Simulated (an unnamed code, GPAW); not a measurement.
**Optical response of a layer of ZnCl2 (model structure)**

Aim: how much light one layer of ZnCl2 (model structure) absorbs, and at which energies. The cell was made here by substitution or stacking, whether or not such a phase is known. The cell is first relaxed with the unnamed code.

Main program and level: GPAW 26.7.0; DFT, PBE, plane-wave PAW (GPAW data sets), scalar-relativistic, RPA, optical limit.

## Step 1: The structure

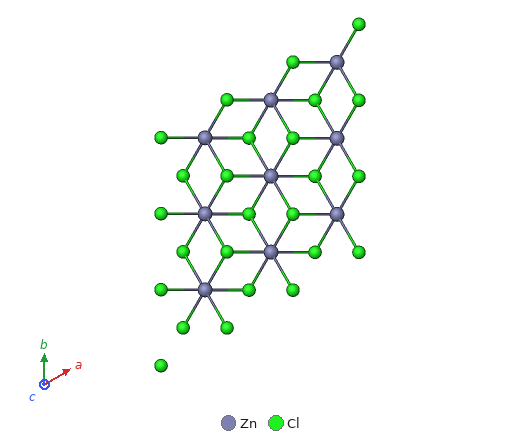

The cell as given, from above (zinc blue, chlorine green). 3×3×1 cells are drawn. Bonds to atoms that aren't drawn are left out. Some periodic images of atoms are drawn too.

The cell holds 3 atoms: 1 Zn and 2 Cl. Its edges and angles: a = 3.638 Å, b = 3.638 Å, c = 29.221 Å, α = 90.0°, β = 90.0°, γ = 60.2°. All Cd replaced by Zn in a single layer of CdCl2. Vacuum lies along c. The height across the vacuum is the one that the program set for its solve, not the one typed.

## Step 2: Relaxation

Spectra hang on bond lengths, so the cell is first brought to its minimum.

This step: DFT, PBE, plane-wave PAW, default files, scalar-relativistic, relaxation (unnamed code).

Input file input.yaml:

```yaml
crystal:
  lattice:
    - [3.63839515, 0.0, 0.0]
    - [1.80702624, 3.15763662, 0.0]
    - [0.0, 0.0, 18.87396684]
  atoms:
    - { symbol: Zn, position: [0.66717091, 0.66549302, 0.5] }
    - { symbol: Cl, position: [-5.0e-09, 5.0e-09, 0.57180388] }
    - { symbol: Cl, position: [0.334341825, 0.330986035, 0.42819612] }
  periodic: [true, true, false]
kpoints:
  mp_grid: { grid: [7, 7, 1] }
scf:
  occupations: { method: fermi_dirac, width: 0.05 }
hamiltonian:
  xc: pbe
output:
  forces: true
  stress: true
relax:
  f_tol: 0.02
  max_steps: 50
  cell: {}
```

On the command line:

```console
> dft run input.yaml --threads 1 --pin off --max-ram 4096MiB --backend cpu --events-out ev --progress --plain --runs-dir out
```

Numbers of over 12 decimals in the logs are rounded to 6 here.

The program printed:

```text
Warning: crystal.periodic: the lattice vector that does not repeat stood 0.000° off the slab's normal, 18.874 Å along it as the deck builds it. The run solves the slab on a vector along the normal, 29.221 Å long, with every atom where it was (on the deck's vector they left 16.16 Å outside them, and the widest stretch free of ions among them is 1.36 Å). A fractional position that the run reports is one of the run's ce [...]
crystal.periodic: the lattice vector that does not repeat stood 0.000° off the slab's normal, 18.874 Å along it as the deck builds it. The run solves the slab on a vector along the normal, 29.221 Å long, with every atom where it was (on the deck's vector they left 16.16 Å outside them, and the widest stretch free of ions among them is 1.36 Å). A fractional position that the run reports is one of the run's cell, which [...]
Engine: dft, aarch64-unknown-linux-gnu
Pseudopotentials: kind: paw
Pseudopotential: Zn, paw, valence charge 12, recommended cutoff 420 eV (normal), Zn.paw
Pseudopotential: Cl, paw, valence charge 7, recommended cutoff 420 eV (normal), Cl.paw
Functional definition: PBE
  parameter kappa = 0.804
  parameter beta = 0.066725
  exchange = pbe_x(kappa = kappa, mu = beta*pi^2/3)
  correlation = pbe_c(beta = beta)
Crystal: 3 atoms, lattice volume = 335.711 Å³
Basis set: ecut = 420 eV, 6465 PW (Γ), exchange–correlation on 50×50×400 points (8 copies of the dense FFT grid, shifted against one another)
Bands: 17, of which v1, the nominal top of the filled ones, is band 13 counted from 1 (12 counted from 0)
Symmetry: 2 space group operations
Space group: P-1 (ITA 2), of the structure as read, at distance tolerance 7.0e-5 Å
k-points: 25 of 49
Non-local potential: Zn, projectors of the file, l = 0: 2, l = 1: 2, l = 2: 3, l = 3: 1
Non-local potential: Cl, projectors of the file, l = 0: 2, l = 1: 2, l = 2: 2
PAW form: soft (Blöchl's): semilocal exchange-correlation on the pseudo side does not see the compensation charge
PAW one-centre angular grid: Zn, 590 points (default); XC on 64 Gauss nodes
PAW one-centre angular grid: Cl, 110 points (default); XC on 64 Gauss nodes
Initial density: superposition of atomic densities (neutral atoms: chi_scale 0, normalization atom), corrected by the library's trained network
Initial wavefunctions: pseudopotential atomic-orbital guess
Functional: x = pbe(κ = 0.804, μ = 0.219515), c = pbe(β = 0.066725)
SCF iter   1: F=—  HF=-5481.280567 eV  |F-HF|=—  |Δ(HF+E_count)|=         —  Δρ=5.55e-4  dr2=7.57e-4  ethr=1.77e-3  ⟨swp⟩=13.4  Hψ=3955  notcnv=0
preconditioner: auto → none  [insulator: Δε(μ)=4.370 eV  Ē_g=12.155 eV  σ=0.050 eV  W_gap=1.00  n_scr=16 (ndim 8)  ℏωp=10.3 eV  f_vac=0.784  D(μ)=0.00/eV (n_scr^D=0)  ε∞_Penn≈1.7]
SCF iter   2: F=—  HF=-5481.282425 eV  |F-HF|=—  |Δ(HF+E_count)|=   1.86e-3  Δρ=3.73e-4  dr2=1.20e-3  ethr=2.91e-6  ⟨swp⟩=3.7  Hψ=1485  notcnv=0
SCF iter   3: F=—  HF=-5481.282154 eV  |F-HF|=—  |Δ(HF+E_count)|=   2.70e-4  Δρ=1.78e-4  dr2=6.11e-5  ethr=2.91e-6  ⟨swp⟩=2.4  Hψ=653  notcnv=0
SCF iter   4: F=—  HF=-5481.282240 eV  |F-HF|=—  |Δ(HF+E_count)|=   8.56e-5  Δρ=7.57e-5  dr2=5.70e-5  ethr=2.35e-7  ⟨swp⟩=3.3  Hψ=1046  notcnv=0
SCF iter   5: F=—  HF=-5481.282226 eV  |F-HF|=—  |Δ(HF+E_count)|=   1.38e-5  Δρ=4.52e-5  dr2=5.79e-6  ethr=2.19e-7  ⟨swp⟩=2.0  Hψ=712  notcnv=0
SCF iter   6: F=—  HF=-5481.282225 eV  |F-HF|=—  |Δ(HF+E_count)|=   1.47e-6  Δρ=7.81e-6  dr2=6.41e-7  ethr=2.23e-8  ⟨swp⟩=2.8  Hψ=781  notcnv=0
SCF iter   7: F=—  HF=-5481.282225 eV  |F-HF|=—  |Δ(HF+E_count)|=   2.96e-8  Δρ=4.44e-6  dr2=1.75e-7  ethr=2.47e-9  ⟨swp⟩=2.1  Hψ=656  notcnv=0
SCF iter   8: F=-5481.282225 eV  HF=-5481.282225 eV  |F-HF|=1.57e-8  |Δ(HF+E_count)|=   3.64e-8  Δρ=1.39e-6  dr2=1.91e-8  ethr=3.85e-10  ⟨swp⟩=6.0  Hψ=1922  notcnv=0
SCF 1 converged in 8 iterations: F = -5481.282225 eV  dr2 = 1.91e-8
  greatest PAW one-centre occupation: 0.990 electrons in one spin orbital (limit 2), on the Zn atom at site 0 (counted from 0), in its partial waves of l = 2
relax step   1: F+E_penalty+E_count = -5481.28222456 eV  Δ(F+E_penalty+E_count) = +0.000e0 eV  max|allowed force component| = 2.355e-2 eV/Å  Δτ_max = 0.0000 Å  P = -0.652 N/m  Ω = 335.711 Å³  fix = [c, alpha, beta]  reactions: c +0.000 N/m; alpha +0.000, beta +0.000 N/m/rad  (8 SCF iters, dr2 threshold 1.00e-7 eV, accepted)
Crystal: 3 atoms, lattice volume = 331.747 Å³
Basis set: ecut = 420 eV, 6417 PW (Γ), exchange–correlation on 50×50×400 points (8 copies of the dense FFT grid, shifted against one another)
Initial density: handed on by an earlier stage of this run
Initial wavefunctions: those handed on with the density
iter 1 solved again at ethr=8.67e-7 eV; its pass at ethr=3.10e-3 eV (dr2=2.25e-4 eV) is discarded
SCF iter   1: F=—  HF=-5481.286317 eV  |F-HF|=—  |Δ(HF+E_count)|=         —  Δρ=2.91e-4  dr2=2.48e-4  ethr=8.67e-7  ⟨swp⟩=3.4  Hψ=3709  notcnv=0
preconditioner: auto → none  [insulator: Δε(μ)=4.420 eV  Ē_g=12.201 eV  σ=0.050 eV  W_gap=1.00  n_scr=16 (ndim 8)  ℏωp=10.4 eV  f_vac=0.783  D(μ)=0.00/eV (n_scr^D=0)  ε∞_Penn≈1.7]
SCF iter   2: F=—  HF=-5481.286253 eV  |F-HF|=—  |Δ(HF+E_count)|=   6.43e-5  Δρ=1.22e-4  dr2=3.31e-5  ethr=8.67e-7  ⟨swp⟩=2.9  Hψ=792  notcnv=0
SCF iter   3: F=—  HF=-5481.286249 eV  |F-HF|=—  |Δ(HF+E_count)|=   4.28e-6  Δρ=4.31e-5  dr2=1.02e-5  ethr=1.27e-7  ⟨swp⟩=3.8  Hψ=1036  notcnv=0
SCF iter   4: F=-5481.286247 eV  HF=-5481.286247 eV  |F-HF|=1.77e-8  |Δ(HF+E_count)|=   2.16e-6  Δρ=1.24e-5  dr2=2.70e-7  ethr=1.15e-9  ⟨swp⟩=5.8  Hψ=2484  notcnv=0
SCF 2 converged in 4 iterations: F = -5481.286247 eV  dr2 = 2.70e-7
relax step   2: F+E_penalty+E_count = -5481.28624657 eV  Δ(F+E_penalty+E_count) = -4.022e-3 eV  max|allowed force component| = 3.801e-2 eV/Å  Δτ_max = 0.0107 Å  P = -0.369 N/m  Ω = 331.747 Å³  energy of the carried Pulay correction = +2.309e-4 eV  fix = [c, alpha, beta]  reactions: c -0.000 N/m; alpha -0.000, beta +0.000 N/m/rad  (4 SCF iters, dr2 threshold 3.00e-7 eV, accepted)
Crystal: 3 atoms, lattice volume = 326.589 Å³
Basis set: ecut = 420 eV, 6307 PW (Γ), exchange–correlation on 50×50×400 points (8 copies of the dense FFT grid, shifted against one another)
iter 1 solved again at ethr=7.32e-6 eV; its pass at ethr=3.10e-3 eV (dr2=1.90e-3 eV) is discarded
SCF iter   1: F=—  HF=-5481.279258 eV  |F-HF|=—  |Δ(HF+E_count)|=         —  Δρ=6.20e-4  dr2=1.99e-3  ethr=7.32e-6  ⟨swp⟩=2.6  Hψ=3525  notcnv=0
preconditioner: auto → none  [insulator: Δε(μ)=4.574 eV  Ē_g=12.342 eV  σ=0.050 eV  W_gap=1.00  n_scr=16 (ndim 8)  ℏωp=10.5 eV  f_vac=0.785  D(μ)=0.00/eV (n_scr^D=0)  ε∞_Penn≈1.7]
SCF iter   2: F=—  HF=-5481.278869 eV  |F-HF|=—  |Δ(HF+E_count)|=   3.89e-4  Δρ=3.61e-4  dr2=4.76e-4  ethr=7.32e-6  ⟨swp⟩=2.8  Hψ=694  notcnv=0
SCF iter   3: F=—  HF=-5481.278759 eV  |F-HF|=—  |Δ(HF+E_count)|=   1.10e-4  Δρ=1.60e-4  dr2=4.91e-5  ethr=1.83e-6  ⟨swp⟩=3.2  Hψ=860  notcnv=0
SCF iter   4: F=—  HF=-5481.278742 eV  |F-HF|=—  |Δ(HF+E_count)|=   1.75e-5  Δρ=7.30e-5  dr2=8.82e-6  ethr=1.89e-7  ⟨swp⟩=2.4  Hψ=813  notcnv=0
SCF iter   5: F=—  HF=-5481.278741 eV  |F-HF|=—  |Δ(HF+E_count)|=   8.66e-7  Δρ=1.48e-5  dr2=3.38e-7  ethr=3.39e-8  ⟨swp⟩=2.7  Hψ=741  notcnv=0
SCF iter   6: F=-5481.278741 eV  HF=-5481.278741 eV  |F-HF|=7.64e-9  |Δ(HF+E_count)|=   2.26e-7  Δρ=3.55e-6  dr2=2.10e-8  ethr=9.43e-10  ⟨swp⟩=6.0  Hψ=2065  notcnv=0
SCF 3 converged in 6 iterations: F = -5481.278741 eV  dr2 = 2.10e-8
relax step   3: F+E_penalty+E_count = -5481.27874126 eV  Δ(F+E_penalty+E_count) = +7.505e-3 eV  max|allowed force component| = 2.612e-1 eV/Å  Δτ_max = 0.0289 Å  P = +0.679 N/m  Ω = 326.589 Å³  energy of the carried Pulay correction = +5.356e-4 eV  fix = [c, alpha, beta]  (6 SCF iters, dr2 threshold 2.45e-7 eV, rejected (line search))
[...]
relax step   4: F+E_penalty+E_count = -5481.28764590 eV  Δ(F+E_penalty+E_count) = -1.399e-3 eV  max|allowed force component| = 3.117e-3 eV/Å  Δτ_max = 0.0012 Å  P = -0.093 N/m  Ω = 329.228 Å³  energy of the carried Pulay correction = +3.791e-4 eV  fix = [c, alpha, beta]  reactions: c -0.000 N/m; alpha -0.000, beta -0.000 N/m/rad  (10 SCF iters, accepted)
[...]
relax step   5: F+E_penalty+E_count = -5481.28781088 eV  Δ(F+E_penalty+E_count) = -1.650e-4 eV  max|allowed force component| = 1.570e-3 eV/Å  Δτ_max = 0.0019 Å  P = +0.003 N/m  Ω = 328.166 Å³  energy of the carried Pulay correction = +4.420e-4 eV  fix = [c, alpha, beta]  reactions: c +0.000 N/m; alpha -0.000, beta +0.000 N/m/rad  (5 SCF iters, dr2 threshold 1.84e-8 eV, accepted)
Initial wavefunctions: pseudopotential atomic-orbital guess (no wavefunctions were taken with the density)
iter 1 solved again at ethr=4.64e-6 eV; its pass at ethr=3.10e-3 eV (dr2=1.21e-3 eV) is discarded
SCF iter   1: F=—  HF=-5481.287384 eV  |F-HF|=—  |Δ(HF+E_count)|=         —  Δρ=1.52e-5  dr2=2.29e-7  ethr=4.64e-6  ⟨swp⟩=4.2  Hψ=5388  notcnv=0
eigensolver tolerance schedule: the retry pair's looser diagonalisation over-reported the residual by 5262.54 of it (diagonalisation noise at an unbounded share of the residual, at the tolerance the schedule requests for it); recorded, not acted on — ethr = c·dr2/N_el stays at c = 1.0e-1
preconditioner: auto → none  [insulator: Δε(μ)=4.467 eV  Ē_g=12.232 eV  σ=0.050 eV  W_gap=1.00  n_scr=16 (ndim 8)  ℏωp=10.5 eV  f_vac=0.783  D(μ)=0.00/eV (n_scr^D=0)  ε∞_Penn≈1.7]
SCF iter   2: F=—  HF=-5481.287374 eV  |F-HF|=—  |Δ(HF+E_count)|=   9.97e-6  Δρ=1.80e-5  dr2=4.92e-7  ethr=8.82e-10  ⟨swp⟩=4.7  Hψ=1459  notcnv=0
SCF iter   3: F=—  HF=-5481.287374 eV  |F-HF|=—  |Δ(HF+E_count)|=   1.22e-7  Δρ=5.30e-6  dr2=1.29e-7  ethr=8.82e-10  ⟨swp⟩=2.0  Hψ=700  notcnv=0
SCF iter   4: F=—  HF=-5481.287374 eV  |F-HF|=—  |Δ(HF+E_count)|=   7.76e-8  Δρ=1.19e-6  dr2=6.55e-9  ethr=4.95e-10  ⟨swp⟩=3.0  Hψ=851  notcnv=0
SCF iter   5: F=—  HF=-5481.287374 eV  |F-HF|=—  |Δ(HF+E_count)|=   1.60e-9  Δρ=3.24e-7  dr2=1.41e-10  ethr=2.52e-11  ⟨swp⟩=3.1  Hψ=832  notcnv=0
SCF iter   6: F=-5481.287374 eV  HF=-5481.287374 eV  |F-HF|=5.46e-11  |Δ(HF+E_count)|=  1.30e-10  Δρ=1.16e-7  dr2=1.60e-11  ethr=1.00e-12  ⟨swp⟩=6.3  Hψ=3133  notcnv=0
SCF 6 converged in 6 iterations: F = -5481.287374 eV  dr2 = 1.60e-11
relax step   6: F+E_penalty+E_count = -5481.28737433 eV  Δ(F+E_penalty+E_count) = +4.366e-4 eV  max|allowed force component| = 1.565e-3 eV/Å  Δτ_max = 0.0000 Å  P = +0.002 N/m  Ω = 328.166 Å³  fix = [c, alpha, beta]  reactions: c +0.000 N/m; alpha -0.000, beta +0.000 N/m/rad  stress off target by 1.22e-2 N/m on what of the cell is left free  SCF on the basis re-selected at this cell (its energy is not comparable with the rows above)  (6 SCF iters)
basis re-selected at this cell: Δ(F+E_penalty+E_count) = +4.366e-4 eV, ΔP = -0.000 N/m vs the last step (what re-selecting the basis moved, of the pressure what is left beyond the Pulay correction that the steps carried, after the strain that the cell walked since its last selection, with what the two solves' SCF thresholds leave and, on support functions, any second-order correction that the steps lacked; it is no m [...]
SCF converged after 6 iterations
Free energy (F): -5481.287374 eV
Harris-Foulkes:  -5481.287374 eV  (|F-HF|=5.46e-11)
Internal energy: -5481.287374 eV  (E = F + TS)
E sigma→0 (E₀):  -5481.287374 eV
Fermi energy:    -5.593061 eV
--- Per-component energies (eV) ---
  E_band       = -323.519933
  E_kinetic    = 451.974269
  E_local      = -35072.222710  (includes V_loc(G=0)·N_el)
  E_nonlocal   = 676.595979
  E_hartree    = 17156.756650
  E_xc         = -349.454605
  E_vxc        = -293.528795  (∫ρ·V_xc dr)
  E_paw        = -3151.802592  (= ΣΔE_a)
  E_vpaw       = -399.851815  (= ΣTr[D̂ρ^β])
  E_aug_tail   = -0.000183  (compensation charges beyond the density's cutoff)
  E_ewald      = 14806.865819
  E_smearing   = -0.000000  (= −TS)
  E_closure    = 0.000000  (closes the sum)
  Σ components = -5481.287374   (vs F -5481.287374, Δ=0.00e0)
--- Forces (eV/Å), atoms counted from 1 ---
  atom   1  Zn     0.00000000     0.00000000     0.00000000
  atom   2  Cl     0.00156509     0.00001847     0.00028910
  atom   3  Cl    -0.00156509    -0.00001847    -0.00028910
  max |Σ_I F_I| component: 0.00e0 eV/Å
--- 2D stress c σ (N/m, compression-positive) ---
        0.001770       0.009772       0.000000
        0.009772       0.003135       0.000000
        0.000000       0.000000       0.000000
  P = ½ c Tr σ = 0.0025 N/m
--- Relaxed structure (5 steps of the walk, 4 accepted, 1 SCFs on fresh bases) ---
  F+E_penalty+E_count = -5481.28737433 eV   max|allowed force component| = 1.565e-3 eV/Å   (the final SCF, on the basis selected at the relaxed cell)
  cell:  # Å, volume = 328.1657 Å³
    - [3.601202, 0.00465457, 0]
    - [1.792593, 3.120863, 0]
    - [0, 0, 29.220896]
  atoms:
    - { symbol: Zn, position: [0.667171, 0.66549302, 0.322953] }
    - { symbol: Cl, position: [-6.198832955167308e-6, -0.00116394, 0.369763] }
    - { symbol: Cl, position: [0.334348, 0.332150, 0.276143] }
```

It took 39 s on 1 thread of Arm Neoverse V2, shared host; peak memory 0.52 GiB.

With the open boundary the program solves in a cell lengthened to 29.2 Å along the normal; volumes below are of that cell.

Step by step:

```tsv
step	energy less that of the first step (eV)	largest force component (eV/Å)	volume (Å³)
1	0.0000	0.0235	335.71
2	-0.0040	0.0380	331.75
3	0.0035	0.2612	326.59
4	-0.0054	0.0031	329.23
5	-0.0056	0.0016	328.17
6*	-0.0051	0.0016	328.17
```

Relaxation steps marked * repeat the geometry before them on a plane-wave basis chosen anew for their cell, so energy and pressure can jump there. Relaxation step 3 was tried and not accepted.

Forces are held to the 2 operations that the run works with; a distortion that breaks them can't arise in this run.

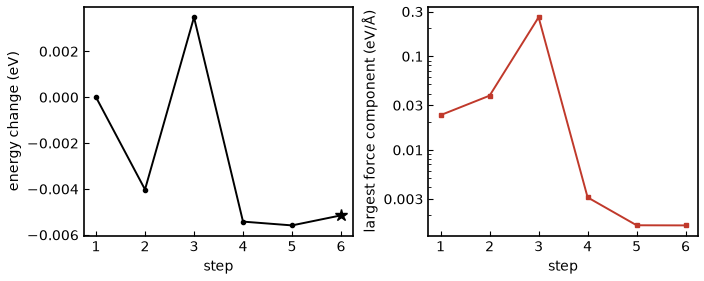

Energy and largest force along the relaxation. Stars mark steps on a basis chosen anew.

```tsv
cell as run	before	after	change
a (Å)	3.638	3.601	-1.0 %
b (Å)	3.638	3.599	-1.1 %
γ (°)	60.22	60.05	-0.3 %
```

The atoms that moved most (Å, along periodic axes as changes of fractional coordinates times the final cell, across vacuum about the mean position):

```tsv
atom	dx	dy	dz	length
Cl2	-0.002	-0.004	0.013	0.013
Cl3	0.002	0.004	-0.013	0.013
```

Final coordinates:

```
Zn Cl
1.0
     3.60120    0.00465    0.00000
     1.79259    3.12086    0.00000
     0.00000    0.00000   29.22090
Zn Cl
1 2
Direct
  0.66717 0.66549 0.32295
  0.99999 0.99884 0.36976
  0.33435 0.33215 0.27614
```

The relaxation ends with a largest force component of 0.0016 eV/Å.

(Continued in part 2 of 2.)

[Machine, clock and banner lines and Python warnings are left out of the logs.]

[Logs are printed without paths, hosts, clocks, repeated set-up lines and the standing remarks that a program may print on its own settings, such as how far it seeks lower states.]

[Hosts, paths, dates, database ids (printed as entryN), source tags and the programs' standing remarks are cut or masked in the printed files.]
